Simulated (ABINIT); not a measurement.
# How the atoms of CO₂ vibrate

CO₂ (space group I4̄2d, No. 122). The arrows show how the atoms move in two of the vibrations at the zone centre; half a period later all arrows turn round. Modes computed with LDA in ABINIT, at the computed lattice constants.

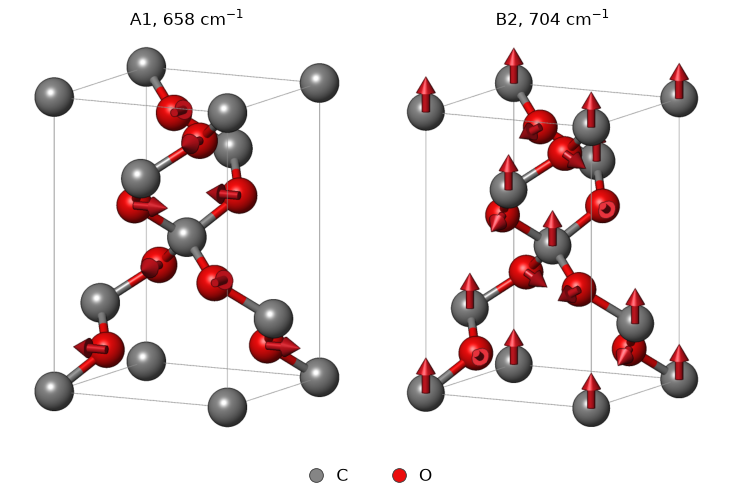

The A1 mode at 658 cm⁻¹: only O atoms move. The B2 mode at 704 cm⁻¹: O has 61 % of the kinetic energy.

Measured cost of this study's runs, whether or not they are used above (ABINIT, LDA, CO2, 6 atoms, k-mesh 8×8×8, cutoff 37 Ha), on shared hosts:

| run | hardware | wall time |
| --- | --- | --- |
| single point | 8 MPI ranks of Arm Neoverse N1 | 45 s |
| zone-centre linear response | 8 MPI ranks of Arm Neoverse N1 | 21 min |
| zone-centre analysis | 1 thread of Arm Neoverse N1 | 0.56 s |

Each time is that of one step. Some steps read the files of earlier runs, which need not all be listed here.
